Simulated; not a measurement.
**Geometry relaxation of Cu₁₂F (part 1 of 3)**

Cu₁₂F (slab, 13 atoms in the cell), computed with DFT PBE, scalar-relativistic, plane waves, PAW, PAW set soft_1, no spin polarisation.

The structure derives from an entry of the Crystallography Open Database. The input holds or restrains some coordinates. Forces given for the steps count only the free coordinates. Figures and captions count atoms from 1; the log counts them from 0 in places.

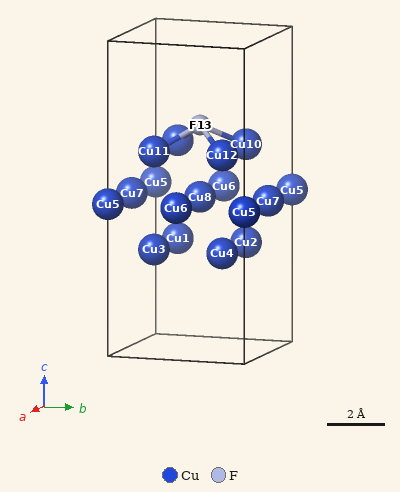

The input geometry (ball-and-stick view of the cell of the calculation, with the vacuum cut short, seen slightly off an axis; atoms are numbered from 1 in the order of the input). An atom can appear more than once, as a periodic image.

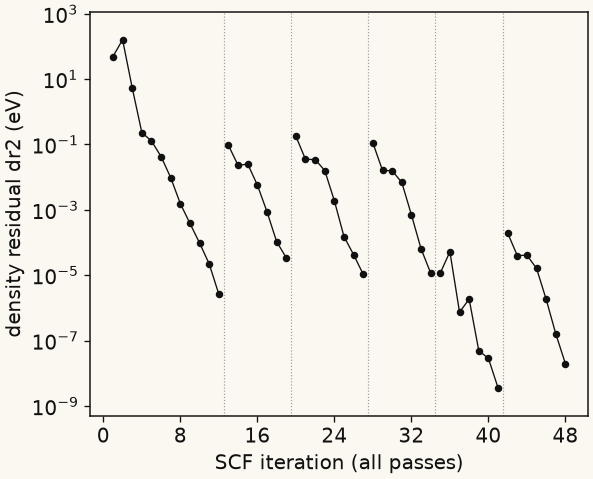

Convergence of the self-consistent field: density residual dr2 against the SCF iteration. The dotted lines part the SCF passes of the relaxation: geometry steps, rejected trials and re-solves on a re-selected basis. The 6 passes take 7 to 12 iterations each, 48 in all.

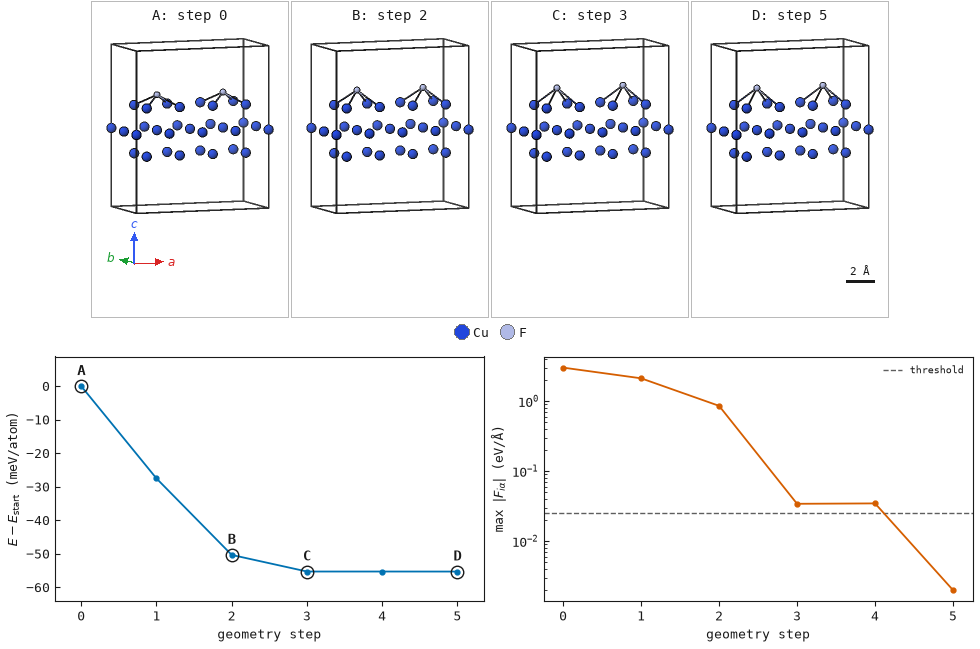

Frames of the restrained relaxation (ball-and-stick view of the 2 × 1 repeat of the cell, with the vacuum cut short, seen slightly off an axis) above the curves, on which the letters mark them (the first geometry is step 0 here and step 1 in the log).

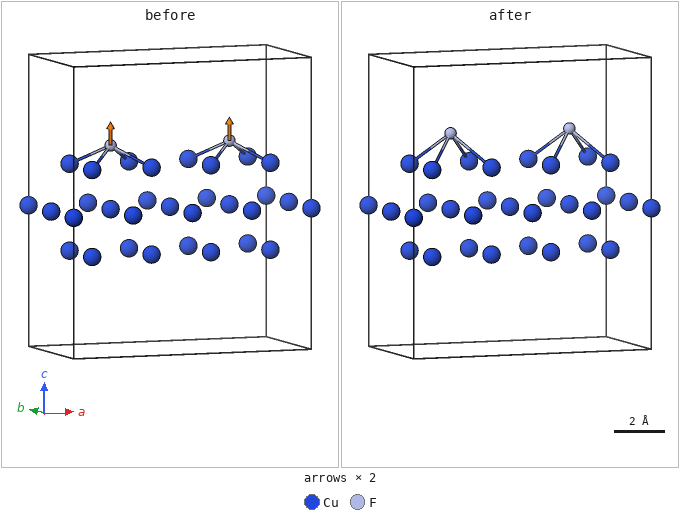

Before (left) and after (right) the restrained relaxation, at one scale (ball-and-stick view of the 2 × 1 repeat of the cell, with the vacuum cut short, seen slightly off an axis). The orange arrows give the displacements, magnified 2 times. After 5 geometry steps the energy has fallen by 55.3 meV per atom. The largest force component goes from 3 to 0.002 eV/Å. F13 moves most: 0.49 Å. Cu stays in place. The cell doesn't change. Among the contacts that change: Cu10–F13 1.992 → 2.241 Å. Among the angles that change: Cu9–F13–Cu12 131.3° → 108.2°, Cu9–F13–Cu10 80.2° → 69.9°. (Atoms are counted from 1 in the order of the input.)

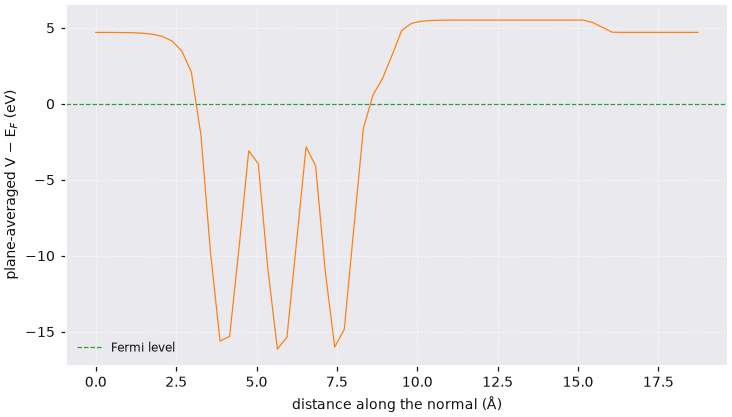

Plane average of the electrostatic potential energy of an electron across the cell, from the Fermi level. The vacuum level lies 5.52 eV above the Fermi level on the upper side and 4.71 eV on the lower.

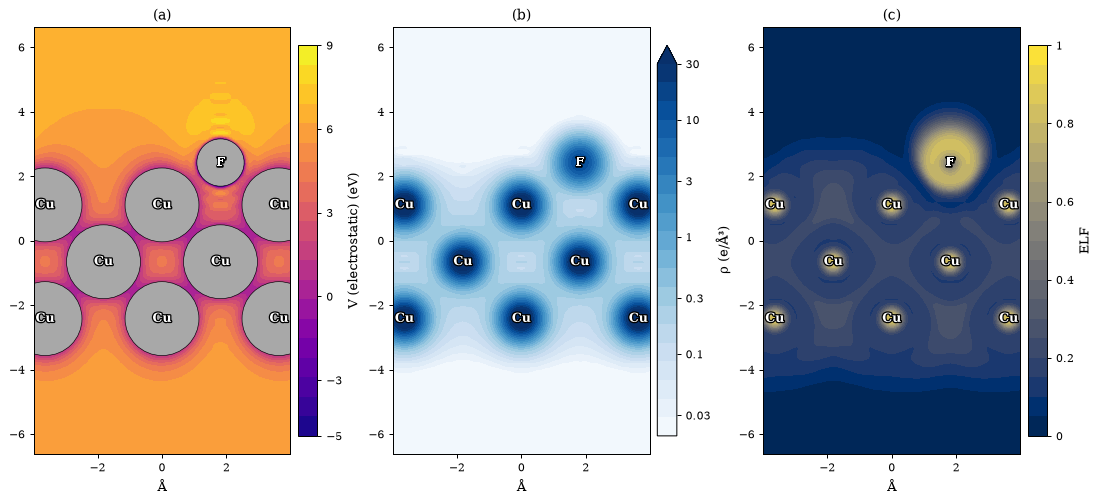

(a) electrostatic potential energy of an electron; (b) valence pseudo-density; (c) ELF on the (11̄0) plane of the calculation cell, a cut from vacuum to vacuum. Grey discs, where drawn, cover atomic cores. Atoms in the plane: Cu and F. Cu–F (2.24 Å): the density is about 0.3 e/Å³ at the midpoint; the ELF is about 0.10 at the midpoint (no shared pair; the contact is polar). The density dies away to nearly zero in the vacuum. The strong features right at Cu lie inside the PAW spheres (semicore, d or f shells) and say nothing about bonding. In a PAW calculation such maps are meaningful between the atoms, not at the nuclei.

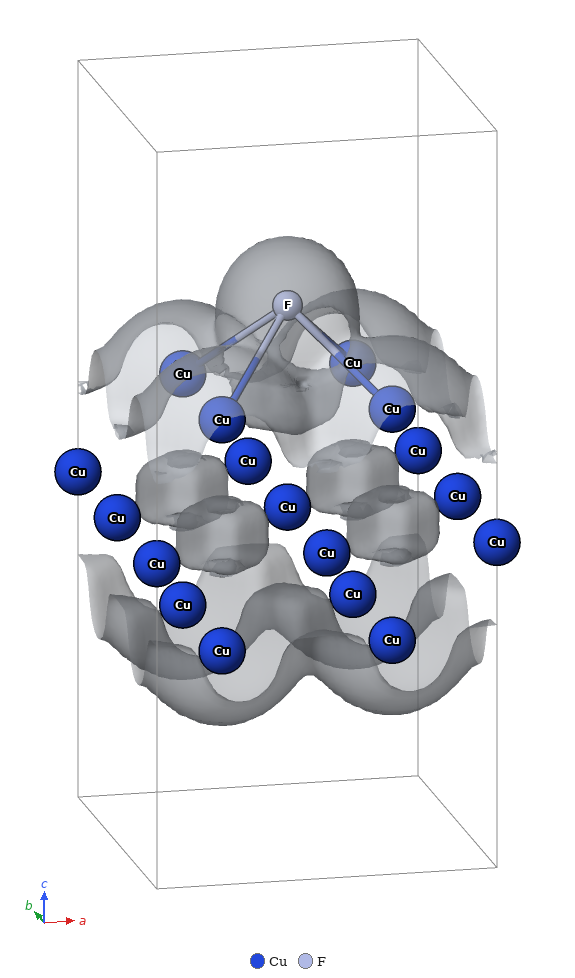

Isosurface of the valence charge density (pseudo) at 0.2 e/Å³ (grey), seen slightly off an axis. Sticks mark near contacts. At this value the density is joined into sheets; it holds about 95 % of the electrons treated as valence (semicore included). On the grid the lowest density along these lines, outside the cores, is 0.3 e/Å³ (Cu–F, 2.24 Å).

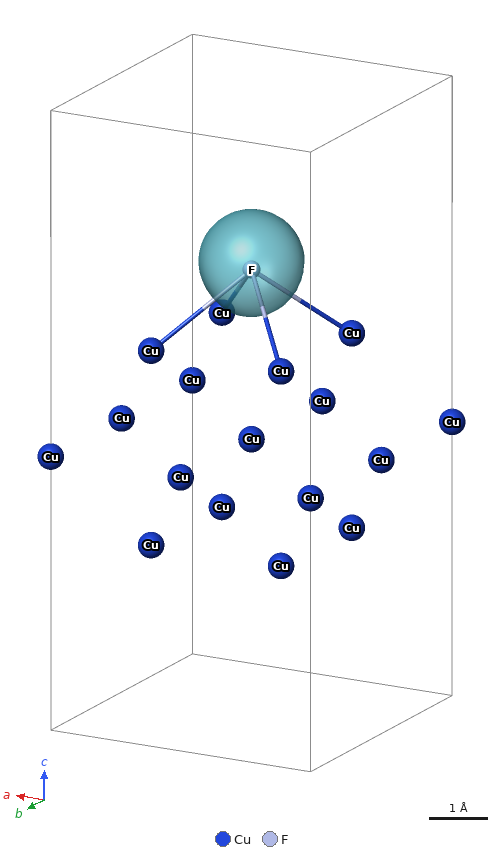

Isosurface of the electron localisation function at 0.55 (cyan), seen at an oblique angle. Core shells and regions of very low density are left out. Sticks mark near contacts. Along the contacts the grid gives the following. Cu–F (2.24 Å): the ELF is about 0.10 at the midpoint (no shared pair; the contact is polar).

The input and output of the run follow.

### The input
```yaml
crystal:
  lattice:
    - [5.1319544646, 0.0, 0.0]
    - [0.0, 5.1319544646, 0.0]
    - [0.0, 0.0, 19.0279312465]
  atoms:
    - { symbol: Cu, position: [0.25, 0.25, 0.2102172826] }
    - { symbol: Cu, position: [0.25, 0.75, 0.2102172826] }
    - { symbol: Cu, position: [0.75, 0.25, 0.2102172826] }
    - { symbol: Cu, position: [0.75, 0.75, 0.2102172826] }
    - { symbol: Cu, position: [0.0, 0.0, 0.3029241241] }
    - { symbol: Cu, position: [0.0, 0.5, 0.3029241241] }
    - { symbol: Cu, position: [0.5, 0.0, 0.3029241241] }
    - { symbol: Cu, position: [0.5, 0.5, 0.3029241241] }
    - { symbol: Cu, position: [0.25, 0.25, 0.3956253125] }
    - { symbol: Cu, position: [0.25, 0.75, 0.3956253125] }
    - { symbol: Cu, position: [0.75, 0.25, 0.3956253125] }
    - { symbol: Cu, position: [0.75, 0.75, 0.3956253125] }
    - { symbol: F, position: [0.5, 0.5, 0.4388221926] }
basis:
  ecutwfc: 420
kpoints:
  mp_grid: { grid: [5, 5, 1] }
hamiltonian:
  xc: pbe
  pseudopotentials: { kind: paw, paw: { folder: soft_1 } }
scf:
  occupations: { method: gaussian, width: 0.1 }
output:
  forces: true
  eigenvalues: true
  write_density: true
  write_potential: true
  elf: true
  volumetric_format: npy
relax:
  adjacent_minimum: "off"
  f_tol: 0.025
  max_steps: 16
  constraints:
    - { sites: [0, 1, 2, 3, 4, 5, 6, 7, 8, 9, 10, 11] }
    - { sites: [12], fix: xy }
efield:
  axis: 3
  dipole_correction: true
  ramp_width: 0.04
```

Command:
```bash
dft run input.yaml --threads 4 --pin off --max-ram 12288MiB --backend cpu --events-out ev --progress --plain --runs-dir out
```

### The program's output
```
Engine: dft, aarch64-unknown-linux-gnu
Pseudopotentials: kind: paw
Pseudopotential: Cu, paw, valence charge 19, recommended cutoff 420 eV (normal), [file]
Pseudopotential: F, paw, valence charge 7, recommended cutoff 420 eV (normal), [file]
Functional definition: PBE
  parameter kappa = 0.804
  parameter beta = 0.06672455060314922
  exchange = pbe_x(kappa = kappa, mu = beta*pi^2/3)
  correlation = pbe_c(beta = beta)
Crystal: 13 atoms, lattice volume = 501.138 Å³
Basis set: ecut = 420 eV, 9751 PW (Γ), exchange–correlation on 72×72×256 points (8 copies of the dense FFT grid, shifted against one another)
Bands: 141, of which v1, the nominal top of the filled ones, is band 118 counted from 1 (117 counted from 0)
Symmetry: 8 space group operations
Space group: P4mm (ITA 99), of the structure as read, at distance tolerance 7.9e-5 Å
k-points: 6 of 25
Non-local potential: Cu, projectors of the file, l = 0: 3, l = 1: 2, l = 2: 3, l = 3: 1
Non-local potential: F, projectors of the file, l = 0: 2, l = 1: 2, l = 2: 1
PAW form: soft (Blöchl's): semilocal exchange-correlation on the pseudo side does not see the compensation charge
PAW one-centre angular grid: Cu, 590 points (default); XC on 64 Gauss nodes
PAW one-centre angular grid: F, 110 points (default); XC on 64 Gauss nodes
Initial density: superposition of atomic densities (neutral atoms: chi_scale 0, normalization atom)
Initial wavefunctions: pseudopotential atomic-orbital guess
Functional: x = pbe(κ = 0.804, μ = 0.2195149727645171), c = pbe(β = 0.06672455060314922)
```

The PBE relaxation behind this (13 atoms in its input) took 94 s of wall time on 4 threads of Arm Neoverse V2, with a peak memory of 1.7 GiB. The host was shared with other jobs. The program was a development build.
